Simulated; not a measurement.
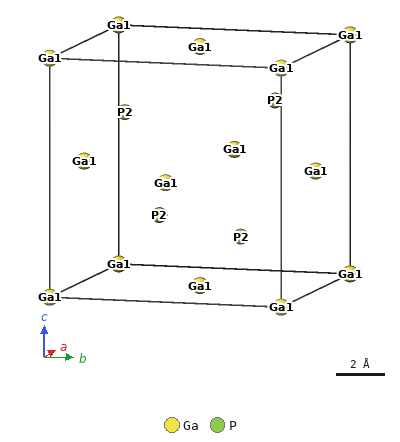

Fig. 1: The structure (ball-and-stick view of the cell 4 times as large as that of the calculation, set on its symmetry axes, seen at an oblique angle; atoms are numbered from 1 in the order of the input).

GaP: single-point calculation

GaP (F-43m, 2 atoms in the cell), computed with DFT, PBE, plane waves, PAW, no spin polarisation.

The structure derives from a Materials Project entry. Some settings of this run were made unusual or wrong on purpose. Figures and captions count atoms from 1; the log counts them from 0 in places.

**Input file**
```yaml
crystal:
  lattice:
    - [0.0, 5.05569447, 5.05569447]
    - [5.05569447, 0.0, 5.05569447]
    - [5.05569447, 5.05569447, 0.0]
  atoms:
    - { symbol: Ga, position: [0.0, 0.0, 0.0] }
    - { symbol: P, position: [0.25, 0.25, 0.25] }
basis:
  ecutwfc: 420
kpoints:
  mp_grid: { grid: [8, 8, 8] }
hamiltonian:
  xc: pbe
scf:
  occupations: { method: gaussian, width: 0.02 }
  max_iter: 50
output:
  forces: true
  eigenvalues: true
  stress: true
```

Run on 1 thread of Intel Xeon @ 2.50GHz (Skylake/Cascade Lake), 189 GiB of memory available, shared host.

Command:
```bash
dft run input.yaml --threads 1 --pin off --max-ram 2560MiB --backend cpu --events-out ev --progress --plain --runs-dir out
```

**Output**
```
Engine: dft, x86_64-unknown-linux-gnu
Pseudopotentials: kind: paw
Pseudopotential: Ga, paw, valence charge 13, recommended cutoff 420 eV (normal), Ga.paw
Pseudopotential: P, paw, valence charge 5, recommended cutoff 420 eV (normal), P.paw
Functional definition: PBE
  parameter kappa = 0.804
  parameter beta = 0.06672455060314922
  exchange = pbe_x(kappa = kappa, mu = beta*pi^2/3)
  correlation = pbe_c(beta = beta)
Crystal: 2 atoms, lattice volume = 258.448 Å³
Basis set: ecut = 420 eV, 5029 PW (Γ), exchange–correlation on 96×96×96 points (8 copies of the dense FFT grid, shifted against one another)
Bands: 13, of which v1, the nominal top of the filled ones, is band 9 counted from 1 (8 counted from 0)
Symmetry: 24 space group operations
Space group: F-43m (ITA 216), of the structure as read, at distance tolerance 6.4e-5 Å
k-points: 29 of 512 (time reversal used)
Non-local potential: Ga, projectors of the file, l = 0: 2, l = 1: 2, l = 2: 3, l = 3: 1
Non-local potential: P, projectors of the file, l = 0: 2, l = 1: 2, l = 2: 2
PAW form: soft (Blöchl's): semilocal exchange-correlation on the pseudo side does not see the compensation charge
PAW one-centre angular grid: Ga, 590 points (default); XC on 64 Gauss nodes
PAW one-centre angular grid: P, 110 points (default); XC on 64 Gauss nodes
Initial density: superposition of atomic densities (neutral atoms: chi_scale 0, normalization atom), corrected by the library's trained network
Initial wavefunctions: pseudopotential atomic-orbital guess
Functional: x = pbe(κ = 0.804, μ = 0.2195149727645171), c = pbe(β = 0.06672455060314922)
SCF iter   1: F=—  HF=-4532.989201 eV  |F-HF|=—  |Δ(HF+E_count)|=         —  Δρ=3.55e-3  dr2=1.70e-1  ethr=1.77e-3  ⟨swp⟩=7.3  Hψ=2345  notcnv=0
preconditioner: auto → LDOS  [metal: Δε(μ)=0.009 eV  Ē_g=4.780 eV  σ=0.020 eV  W_gap=0.24  n_scr=14 (ndim 8)  ℏωp=6.5 eV  f_vac=0.483  D(μ)=12.82/eV (n_scr^D=112)  β→1.0]
SCF iter   2: F=—  HF=-4532.948624 eV  |F-HF|=—  |Δ(HF+E_count)|=   4.06e-2  Δρ=2.01e-3  dr2=9.41e-3  ethr=9.42e-4  ⟨swp⟩=4.0  Hψ=1039  notcnv=0
SCF iter   3: F=—  HF=-4532.962259 eV  |F-HF|=—  |Δ(HF+E_count)|=   1.36e-2  Δρ=2.03e-3  dr2=1.28e-2  ethr=5.23e-5  ⟨swp⟩=3.0  Hψ=843  notcnv=0
SCF iter   4: F=—  HF=-4532.956073 eV  |F-HF|=—  |Δ(HF+E_count)|=   6.19e-3  Δρ=3.83e-4  dr2=1.41e-3  ethr=5.23e-5  ⟨swp⟩=3.0  Hψ=835  notcnv=0
SCF iter   5: F=—  HF=-4532.956481 eV  |F-HF|=—  |Δ(HF+E_count)|=   4.08e-4  Δρ=1.03e-4  dr2=9.80e-5  ethr=7.85e-6  ⟨swp⟩=2.0  Hψ=580  notcnv=0
SCF iter   6: F=—  HF=-4532.956465 eV  |F-HF|=—  |Δ(HF+E_count)|=   1.54e-5  Δρ=2.36e-5  dr2=4.11e-6  ethr=5.45e-7  ⟨swp⟩=2.0  Hψ=441  notcnv=0
SCF iter   7: F=—  HF=-4532.956467 eV  |F-HF|=—  |Δ(HF+E_count)|=   1.59e-6  Δρ=4.65e-6  dr2=1.43e-7  ethr=2.28e-8  ⟨swp⟩=2.0  Hψ=504  notcnv=0
SCF iter   8: F=-4532.956467 eV  HF=-4532.956467 eV  |F-HF|=5.44e-9  |Δ(HF+E_count)|=   1.45e-7  Δρ=1.07e-6  dr2=5.81e-9  ethr=5.56e-10  ⟨swp⟩=7.0  Hψ=1738  notcnv=0
SCF 1 converged in 8 iterations: F = -4532.956467 eV  dr2 = 5.81e-9
  greatest PAW one-centre occupation: 0.995 electrons in one spin orbital (limit 2), on the Ga atom at site 0 (counted from 0), in its partial waves of l = 2
```

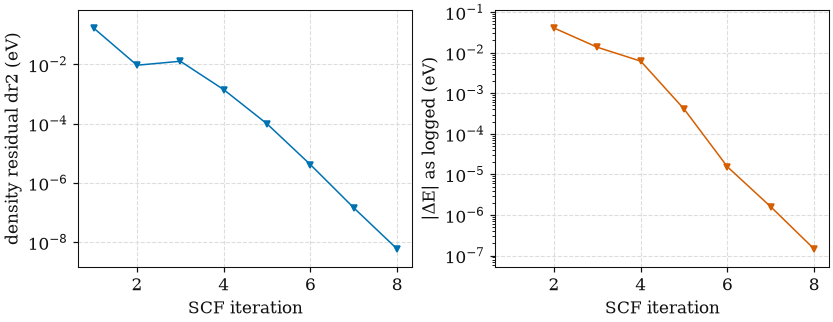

Fig. 2: Convergence of the self-consistent field: density residual dr2 and size of the energy change against the SCF iteration. The residual falls almost steadily, with no more than small rises.

```
SCF converged after 8 iterations
Free energy (F): -4532.956467 eV
Harris-Foulkes:  -4532.956467 eV  (|F-HF|=5.44e-9)
Internal energy: -4532.954137 eV  (E = F + TS)
E sigma→0 (E₀):  -4532.955302 eV
Entropy (-TS):   -0.002329 eV (-1.165 meV/atom)
Fermi energy:    -2.565523 eV
--- Per-component energies (eV) ---
  E_band       = -233.930034
  E_kinetic    = 173.520153
  E_local      = -3210.066450  (includes V_loc(G=0)·N_el)
  E_nonlocal   = 453.235262
  E_hartree    = 1431.701634
  E_xc         = -122.993668
  E_vxc        = -107.607115  (∫ρ·V_xc dr)
  E_paw        = -2550.775439  (= ΣΔE_a)
  E_vpaw       = -406.417190  (= ΣTr[D̂ρ^β])
  E_aug_tail   = -0.000113  (compensation charges beyond the density's cutoff)
  E_ewald      = -707.575518
  E_smearing   = -0.002329  (= −TS)
  E_closure    = -0.000000  (closes the sum)
  Σ components = -4532.956467   (vs F -4532.956467, Δ=0.00e0)
--- Forces (eV/Å), atoms counted from 1 ---
  atom   1  Ga    -0.00000000     0.00000000    -0.00000000
  atom   2  P      0.00000000    -0.00000000     0.00000000
  max |Σ_I F_I| component: 6.48e-17 eV/Å
--- Stress (GPa, compression-positive) ---
       -1.371606       0.000000       0.000000
       -0.000000      -1.371606       0.000000
       -0.000000       0.000000      -1.371606
  P = ⅓ Tr σ = -1.3716 GPa (-13.716 kbar)
--- Band table (eV; the first three rows and the last of 29) ---
  k-point 0: bands = ["-18.5952", "-18.5952", "-18.5945", "-18.5945", "-18.5945", "-10.7258", "-7.9098", "-2.5436", "-2.5436", "-2.5436", "-0.9772", "-0.9772", "-0.9772"]
  k-point 1: bands = ["-18.5952", "-18.5952", "-18.5945", "-18.5945", "-18.5945", "-10.7242", "-7.9130", "-2.5554", "-2.5544", "-2.5544", "-1.0032", "-0.9605", "-0.9605"]
  k-point 2: bands = ["-18.5952", "-18.5952", "-18.5945", "-18.5945", "-18.5945", "-10.7204", "-7.9209", "-2.5895", "-2.5796", "-2.5796", "-1.0329", "-0.9221", "-0.9221"]
  k-point 28: bands = ["-18.5952", "-18.5952", "-18.5945", "-18.5945", "-18.5945", "-10.7113", "-7.9393", "-2.7423", "-2.7219", "-2.4436", "-1.1618", "-0.8417", "-0.7293"]
```

**Outcome**

- outcome: converged
- space group (tolerance 0.01 Å): F-43m (216)
- electrons treated: 18
- free energy: −4532.9565 eV
- Fermi energy: −2.566 eV
- gap on the k-point mesh: none (metallic)
- pressure: −1.37 GPa
- largest force (length of the vector): under 0.001 eV/Å
- wall time: 17 s
- peak memory: 0.46 GiB

**Diagnosis**

This input holds a deliberate fault: a lattice typed in bohr (`crystal.lattice`). Numbers in bohr are read as ångström, so the cell is 1.89 times too large and the atoms hardly bond. The run converged all the same; its numbers are those of the faulty input and shouldn't be used.
